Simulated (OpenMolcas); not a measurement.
Multiconfigurational calculation, with input and output: Mn⁴⁺

System: Mn⁴⁺, among 4 point charges of −1.3 e at 1.8 Å, tetrahedron (Td), whose field is part of the energies.
Method: state-averaged CASSCF, active space 3 electrons in the shell 3d, basis ANO-RCC-VTZP, DKH2 scalar Hamiltonian, spin-orbit coupling by RASSI with atomic mean-field integrals (OpenMolcas).

Input:
```
&GATEWAY
Coord
1

Mn 0.0 0.0 0.0
Basis=ANO-RCC-VTZP
Group=NoSym
NoMove
AngMom=0.0 0.0 0.0
AMFI
XField
4 Angstrom 0
1.039230 1.039230 1.039230 -1.300000
1.039230 -1.039230 -1.039230 -1.300000
-1.039230 1.039230 -1.039230 -1.300000
-1.039230 -1.039230 1.039230 -1.300000
&SEWARD
&RASSCF
FileOrb=start.orb
Symmetry=1
Spin=4
nActEl=3 0 0
Inactive=9
Ras2=5
CIRoot=10 10 1
SDav=10
CIMx=300
Iter=120 100
PrWF=0.3
OrbListing=Nothing
MaxOrb=0
>>> COPY $Project.JobIph JOB001
&RASSCF
FileOrb=start.orb
Symmetry=1
Spin=2
nActEl=3 0 0
Inactive=9
Ras2=5
CIRoot=40 40 1
SDav=40
CIMx=300
Iter=120 100
PrWF=0.3
OrbListing=Nothing
MaxOrb=0
>>> COPY $Project.JobIph JOB002
&RASSI
NrOfJobIphs=2 10 40
1 2 3 4 5 6 7 8 9 10
1 2 3 4 5 6 7 8 9 10 11 12 13 14 15 16 17 18 19 20 21 22 23 24 25 26 27
28 29 30 31 32 33 34 35 36 37 38 39 40
IphNames
JOB001
JOB002
EJob
SpinOrbit
DIPRint=1.0
SOCoupling=1000.0
Subsets=2
Property=9
'ANGMOM' 1 'ANGMOM' 2 'ANGMOM' 3 'MLTPL  1' 1 'MLTPL  1' 2 'MLTPL  1' 3
'AMFI' 1 'AMFI' 2 'AMFI' 3
SOProperty=3
'ANGMOM' 1 'ANGMOM' 2 'ANGMOM' 3
```

The file start.orb holds starting orbitals from an earlier step. A driver script formed the levels outside the program, from RASSI's spin-orbit matrix and the active-space energies, averaged over the components of each term or state.

Run as:
```bash
OMP_NUM_THREADS=1 MOLCAS_MEM=1689 MOLCAS_PROJECT=a pymolcas a.inp > a.log  # once for each step of the input, in one work folder
```

Log (extracts):
```
--- SEWARD ---
Basis set label: MN.ANO-RCC...6S5P3D2F1G.

      Electronic valence basis set:
      ------------------
      Associated Effective Charge  25.000000 au
      Associated Actual Charge     25.000000 au
      Nuclear Model: Point charge

      Shell  nPrim  nBasis  Cartesian Spherical Contaminant
         s      21       6        X
         p      15       5        X
         d      10       3                 X
         f       6       2                 X
         g       4       1                 X
                  Relativistic Douglas-Kroll-Hess integrals:
                    - DKH order of Hamiltonian: 2
                    - DKH order of Properties : 0
                  Atomic mean-field integrals
--- RASSCF ---
Wave function specifications:
      -----------------------------

      Number of closed shell electrons          18
      Number of electrons in active shells       3
      Max number of holes in RAS1 space          0
      Max nr of electrons in RAS3 space          0
      Number of inactive orbitals                9
      Number of active orbitals                  5
      Number of secondary orbitals              45
      Spin quantum number                      1.5
      State symmetry                             1
Orbital specifications:
      -----------------------

      Symmetry species                           1
                                                 a
      Frozen orbitals                            0
      Inactive orbitals                          9
      Active orbitals                            5
      RAS1 orbitals                              0
      RAS2 orbitals                              5
      RAS3 orbitals                              0
      Secondary orbitals                        45
      Deleted orbitals                           0
      Number of basis functions                 59
      Number of CSFs                            10
      Number of root(s) required                10
      Iter CI   SX   CI       RASSCF       Energy    max ROT     max BLB   max BLB  Level Ln srch  Step   QN
          iter iter root      energy       change     param      element    value   shift minimum  type update
 Nr of preliminary CI iterations:   1
      Total energies have been shifted. Add                -1000.00 au
        1   1   11    0  -159.23326605    0.00E+00  -2.27E-01*   8  22 1 -5.90E-01*  0.00   0.00    SX    NO
        2   1   12    0  -159.62437557   -3.91E-01* -3.05E-02    7  21 1  2.25E-01*  0.00   0.00    SX    NO
        3   1   11    0  -159.64513960   -2.08E-02* -2.24E-02    9  23 1 -6.86E-02*  0.00   0.00    SX    NO
        4   1   11    0  -159.64849012   -3.35E-03*  1.14E-02    9  23 1  3.37E-02*  0.00   0.00    SX    NO
        5   1   10    0  -159.64912370   -6.34E-04* -4.11E-03    9  23 1 -1.47E-02*  0.00   0.68    QN   YES
        6   1    8    0  -159.64930710   -1.83E-04* -2.28E-04    9  23 1 -4.10E-04*  0.00   1.02    QN   YES
        7   1    7    0  -159.64930737   -2.70E-07*  1.01E-04    9  23 1  1.03E-04*  0.00   0.73    QN   YES
        8   1    6    0  -159.64930742   -4.97E-08*  9.19E-06    6  17 1 -1.12E-05   0.00   0.98    QN   YES
        9   1    5    0  -159.64930742   -3.17E-10   2.29E-06   12  34 1 -2.83E-06   0.00   0.79    QN   YES
      Convergence after  9 iterations
       10   1    5    0  -159.64930742   -4.62E-11   2.29E-06    8  13 1  8.46E-07   0.00   0.79    QN   YES
      Natural orbitals and occupation numbers for root  1
      sym 1:   0.041314   0.958686   1.000000   0.041314   0.958686
      Natural orbitals and occupation numbers for root  2
      sym 1:   0.959176   0.040824   1.000000   0.040824   0.959176
      Natural orbitals and occupation numbers for root  3
      sym 1:   1.000000   0.041581   0.958419   0.041581   0.958419
::    RASSCF root number  1 Total energy:  -1159.67974634
::    RASSCF root number  2 Total energy:  -1159.67974634
::    RASSCF root number  3 Total energy:  -1159.67974634
::    RASSCF root number  4 Total energy:  -1159.67556072
::    RASSCF root number  5 Total energy:  -1159.67556072
::    RASSCF root number  6 Total energy:  -1159.67556072
::    RASSCF root number  7 Total energy:  -1159.67033177
::    RASSCF root number  8 Total energy:  -1159.58560708
::    RASSCF root number  9 Total energy:  -1159.58560708
::    RASSCF root number 10 Total energy:  -1159.58560708
--- RASSCF ---
Wave function specifications:
      -----------------------------

      Number of closed shell electrons          18
      Number of electrons in active shells       3
      Max number of holes in RAS1 space          0
      Max nr of electrons in RAS3 space          0
      Number of inactive orbitals                9
      Number of active orbitals                  5
      Number of secondary orbitals              45
      Spin quantum number                      0.5
      State symmetry                             1
Orbital specifications:
      -----------------------

      Symmetry species                           1
                                                 a
      Frozen orbitals                            0
      Inactive orbitals                          9
      Active orbitals                            5
      RAS1 orbitals                              0
      RAS2 orbitals                              5
      RAS3 orbitals                              0
      Secondary orbitals                        45
      Deleted orbitals                           0
      Number of basis functions                 59
      Number of CSFs                            40
      Number of root(s) required                40
      Iter CI   SX   CI       RASSCF       Energy    max ROT     max BLB   max BLB  Level Ln srch  Step   QN
          iter iter root      energy       change     param      element    value   shift minimum  type update
 Nr of preliminary CI iterations:   1
      Total energies have been shifted. Add                -1000.00 au
        1   1   10    0  -159.51633972    0.00E+00  -1.32E-02   13  30 1 -1.22E-02*  0.00   0.00    SX    NO
        2   1   10    0  -159.51706616   -7.26E-04* -4.30E-03    8  22 1 -1.28E-02*  0.00   0.00    SX    NO
        3   1   10    0  -159.51714948   -8.33E-05*  2.24E-03    8  22 1  4.58E-03*  0.00   0.00    SX    NO
        4   1    9    0  -159.51716672   -1.72E-05* -1.02E-03    8  22 1 -2.38E-03*  0.00   0.00    SX    NO
        5   1    8    0  -159.51717062   -3.90E-06* -3.27E-04    8  22 1  1.11E-03*  0.00   0.68    QN   YES
        6   1    5    0  -159.51717177   -1.15E-06*  6.21E-06   13  19 1 -3.03E-06   0.00   1.00    QN   YES
        7   1    5    0  -159.51717177   -7.50E-11   1.87E-06   13  19 1  1.28E-06   0.00   0.73    QN   YES
      Convergence after  7 iterations
        8   1    5    0  -159.51717177   -1.09E-11   1.87E-06    8  13 1 -1.99E-07   0.00   0.73    QN   YES
      Natural orbitals and occupation numbers for root  1
      sym 1:   0.407878   0.465800   1.096793   0.354622   0.674907
      Natural orbitals and occupation numbers for root  2
      sym 1:   0.410988   0.353066   0.464245   0.674907   1.096793
      Natural orbitals and occupation numbers for root  3
      sym 1:   0.484520   0.488095   0.720149   0.545044   0.762191
::    RASSCF root number  1 Total energy:  -1159.58528709
::    RASSCF root number  2 Total energy:  -1159.58528709
::    RASSCF root number  3 Total energy:  -1159.58519718
::    RASSCF root number  4 Total energy:  -1159.58519718
::    RASSCF root number  5 Total energy:  -1159.58519718
::    RASSCF root number  6 Total energy:  -1159.58387868
::    RASSCF root number  7 Total energy:  -1159.58387868
::    RASSCF root number  8 Total energy:  -1159.58387868
::    RASSCF root number  9 Total energy:  -1159.58265963
::    RASSCF root number 10 Total energy:  -1159.55616282
::    RASSCF root number 11 Total energy:  -1159.55616282
::    RASSCF root number 12 Total energy:  -1159.55616282
::    RASSCF root number 13 Total energy:  -1159.55490271
::    RASSCF root number 14 Total energy:  -1159.55490271
::    RASSCF root number 15 Total energy:  -1159.55490271
::    RASSCF root number 16 Total energy:  -1159.55416850
::    RASSCF root number 17 Total energy:  -1159.55416850
::    RASSCF root number 18 Total energy:  -1159.55387765
::    RASSCF root number 19 Total energy:  -1159.55387765
::    RASSCF root number 20 Total energy:  -1159.55387765
::    RASSCF root number 21 Total energy:  -1159.55014404
::    RASSCF root number 22 Total energy:  -1159.55014404
::    RASSCF root number 23 Total energy:  -1159.55014404
::    RASSCF root number 24 Total energy:  -1159.54292041
::    RASSCF root number 25 Total energy:  -1159.54292041
::    RASSCF root number 26 Total energy:  -1159.54193888
::    RASSCF root number 27 Total energy:  -1159.54193888
::    RASSCF root number 28 Total energy:  -1159.54193888
::    RASSCF root number 29 Total energy:  -1159.46454249
::    RASSCF root number 30 Total energy:  -1159.46454249
--- RASSI ---
SPIN-FREE ENERGIES:
  (Shifted by EMIN (a.u.) =      -1159.6797463352)

 SF State       Relative EMIN(au)   Rel lowest level(eV)    D:o, cm**(-1)      L_eff

     1             0.0000000000        0.0000000000              0.0000         3.0
     2             0.0000000000        0.0000000000              0.0000         3.0
     3             0.0000000000        0.0000000000              0.0000         3.0
     4             0.0041856193        0.1138965041            918.6373         3.0
     5             0.0041856193        0.1138965041            918.6373         3.0
     6             0.0041856193        0.1138965041            918.6373         3.0
     7             0.0094145683        0.2561834555           2066.2589         3.0
     8             0.0941392530        2.5616595756          20661.1779         1.0
     9             0.0941392530        2.5616595756          20661.1779         1.0
    10             0.0941392530        2.5616595756          20661.1779         1.0
    11             0.0944592461        2.5703670290          20731.4082         4.0
    12             0.0944592461        2.5703670290          20731.4082         4.0
    13             0.0945491550        2.5728135768          20751.1409         4.0
    14             0.0945491550        2.5728135768          20751.1409         4.0
    15             0.0945491550        2.5728135768          20751.1409         4.0
    16             0.0958676547        2.6086917813          21040.5182         4.0
    17             0.0958676547        2.6086917813          21040.5182         4.0
    18             0.0958676547        2.6086917813          21040.5182         4.0
    19             0.0970867093        2.6418639453          21308.0697         4.0
    20             0.1235835115        3.3628786646          27123.4456         3.0
    21             0.1235835115        3.3628786646          27123.4456         3.0
    22             0.1235835115        3.3628786646          27123.4456         3.0
    23             0.1248436265        3.3971681405          27400.0089         5.0
    24             0.1248436265        3.3971681405          27400.0089         5.0
    25             0.1248436265        3.3971681405          27400.0089         5.0
    26             0.1255778337        3.4171469380          27561.1488         4.9
    27             0.1255778337        3.4171469380          27561.1488         4.9
    28             0.1258686813        3.4250613040          27624.9824         4.9
    29             0.1258686813        3.4250613040          27624.9824         4.9
    30             0.1258686813        3.4250613040          27624.9824         4.9
    31             0.1296022955        3.5266581201          28444.4160         4.0
    32             0.1296022955        3.5266581201          28444.4160         4.0
    33             0.1296022955        3.5266581201          28444.4160         4.0
    34             0.1368259277        3.7232231668          30029.8200         2.1
    35             0.1368259277        3.7232231668          30029.8200         2.1
    36             0.1378074514        3.7499317866          30245.2396         2.3
    37             0.1378074514        3.7499317866          30245.2396         2.3
    38             0.1378074514        3.7499317866          30245.2396         2.3
    39             0.2152038457        5.8559949658          47231.7847         3.0
    40             0.2152038457        5.8559949658          47231.7847         3.0
Eigenvalues of complex Hamiltonian:
   -----------------------------------
  (Shifted by EMIN (a.u.) =      -1159.6797463352)

 SO State       Relative EMIN(au)   Rel lowest level(eV)    D:o, cm**(-1)     J-value

     1            -0.0026282021        0.0000000000              0.0000         1.4
     2            -0.0026282021        0.0000000000              0.0000         1.7
     3            -0.0026282021        0.0000000000              0.0000         1.6
     4            -0.0026282021        0.0000000000              0.0000         1.6
     5            -0.0017423185        0.0241061202            194.4290         2.1
     6            -0.0017423185        0.0241061202            194.4290         2.1
     7             0.0000351457        0.0724733865            584.5373         2.5
     8             0.0000351457        0.0724733865            584.5373         2.6
     9             0.0000351457        0.0724733865            584.5373         2.5
    10             0.0000351457        0.0724733865            584.5373         2.5
    11             0.0019270014        0.1239534011            999.7516         3.2
    12             0.0019270014        0.1239534011            999.7516         3.2
    13             0.0035640042        0.1684985181           1359.0322         2.6
    14             0.0035640042        0.1684985181           1359.0322         2.5
    15             0.0035640042        0.1684985181           1359.0322         2.6
    16             0.0035640042        0.1684985181           1359.0322         2.7
    17             0.0035691833        0.1686394485           1360.1689         2.7
    18             0.0035691833        0.1686394485           1360.1689         2.7
    19             0.0050457164        0.2088179609           1684.2304         3.2
    20             0.0050457164        0.2088179609           1684.2304         3.2
    21             0.0057349299        0.2275724165           1835.4953         3.1
    22             0.0057349299        0.2275724165           1835.4953         3.0
    23             0.0057349299        0.2275724165           1835.4953         3.7
    24             0.0057349299        0.2275724165           1835.4953         3.9
    25             0.0103369858        0.3528007351           2845.5298         3.0
    26             0.0103369858        0.3528007351           2845.5298         3.6
    27             0.0103369858        0.3528007351           2845.5298         3.6
    28             0.0103369858        0.3528007351           2845.5298         3.0
    29             0.0923365377        2.5841222159          20842.3513         0.4
    30             0.0923365377        2.5841222159          20842.3513         0.4
    31             0.0930076684        2.6023846115          20989.6474         1.1
    32             0.0930076684        2.6023846115          20989.6474         1.3
    33             0.0930076684        2.6023846115          20989.6474         1.4
    34             0.0930076684        2.6023846115          20989.6474         1.2
    35             0.0930986247        2.6048596587          21009.6100         2.8
    36             0.0930986247        2.6048596587          21009.6100         2.8
    37             0.0932951393        2.6102070927          21052.7400         2.8
    38             0.0932951393        2.6102070927          21052.7400         2.8
    39             0.0932951393        2.6102070927          21052.7400         2.8
    40             0.0932951393        2.6102070927          21052.7400         2.8
    41             0.0947486282        2.6497585410          21371.7439         2.9
Weights of the five most important spin-orbit-free states for each spin-orbit state.

 SO State  Total energy (au)           Spin-free states, spin, and weights
 -------------------------------------------------------------------------------------------------------
    1        -0.002628       3 1.5  0.3363    2 1.5  0.3246    1 1.5  0.1924    4 1.5  0.0721    6 1.5  0.0472
    2        -0.002628       3 1.5  0.3816    1 1.5  0.3027    2 1.5  0.1690    6 1.5  0.0577    5 1.5  0.0466
    3        -0.002628       1 1.5  0.3086    2 1.5  0.2822    3 1.5  0.2625    5 1.5  0.0727    6 1.5  0.0371
    4        -0.002628       2 1.5  0.3620    1 1.5  0.3340    3 1.5  0.1573    6 1.5  0.0482    5 1.5  0.0475
    5        -0.001742       3 1.5  0.3183    2 1.5  0.3183    1 1.5  0.3183    5 1.5  0.0149    4 1.5  0.0149
    6        -0.001742       2 1.5  0.3183    1 1.5  0.3183    3 1.5  0.3183    4 1.5  0.0149    6 1.5  0.0149
    7         0.000035       3 1.5  0.4623    2 1.5  0.1749    1 1.5  0.1748    4 1.5  0.0641    6 1.5  0.0608
    8         0.000035       3 1.5  0.4456    1 1.5  0.2769    2 1.5  0.0895    6 1.5  0.0692    4 1.5  0.0592
    9         0.000035       2 1.5  0.4342    1 1.5  0.2788    3 1.5  0.0990    5 1.5  0.0643    4 1.5  0.0599
   10         0.000035       2 1.5  0.3841    1 1.5  0.3522    3 1.5  0.0758    5 1.5  0.0684    4 1.5  0.0582
   11         0.001927       3 1.5  0.2885    2 1.5  0.2885    1 1.5  0.2885    4 1.5  0.0446    6 1.5  0.0446
   12         0.001927       1 1.5  0.2885    2 1.5  0.2885    3 1.5  0.2885    6 1.5  0.0446    5 1.5  0.0446
```

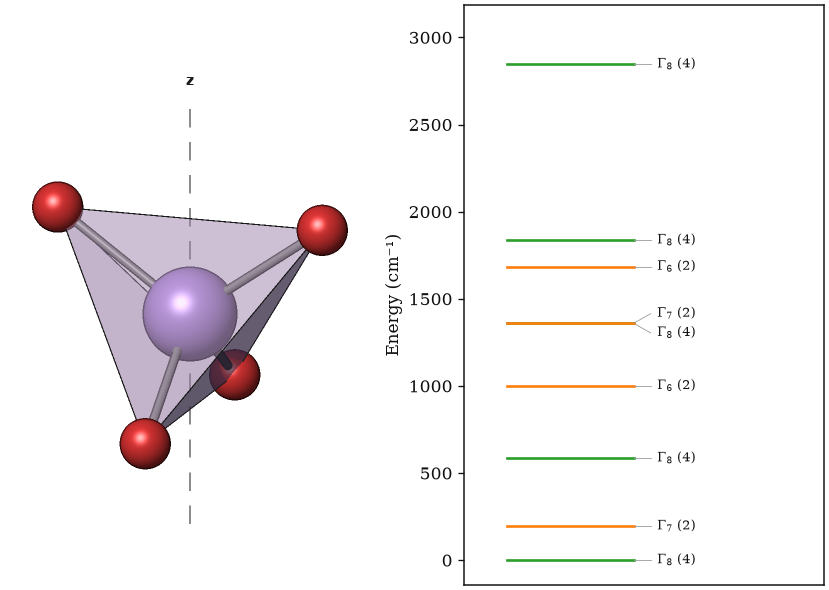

Fig. 1: Mn⁴⁺ (3d³) among 4 point charges of −1.3 e at 1.8 Å, arranged as: tetrahedron (Td), with its levels. Labels give the representation in O, Td, D4 or D3 as the site allows (double group for half-integer spin) where it could be assigned and, in brackets, the degeneracy; spin-free states, where drawn, share the zero of the spin-orbit levels. The ground level is Γ₈, 4-fold degenerate, 100 % from states of spin multiplicity 4. The next level lies at 194 cm⁻¹ (Γ₇).

Results in brief:

| quantity | value |
| --- | --- |
| outcome | converged |
| energy of the lowest spin-free term | −1159.67975 hartree |
| energy of the lowest spin-orbit level | −1159.68237 hartree |
| largest spread among components of a term | 0.0 cm⁻¹ |
| hardware | 1 CPU thread, shared host |
| wall time | 10 s |

Notes:

Without dynamic correlation the splittings between terms come out too large, often by 20 to 50 %. Limits: point charges lack covalency, field too small at true ligand charges.
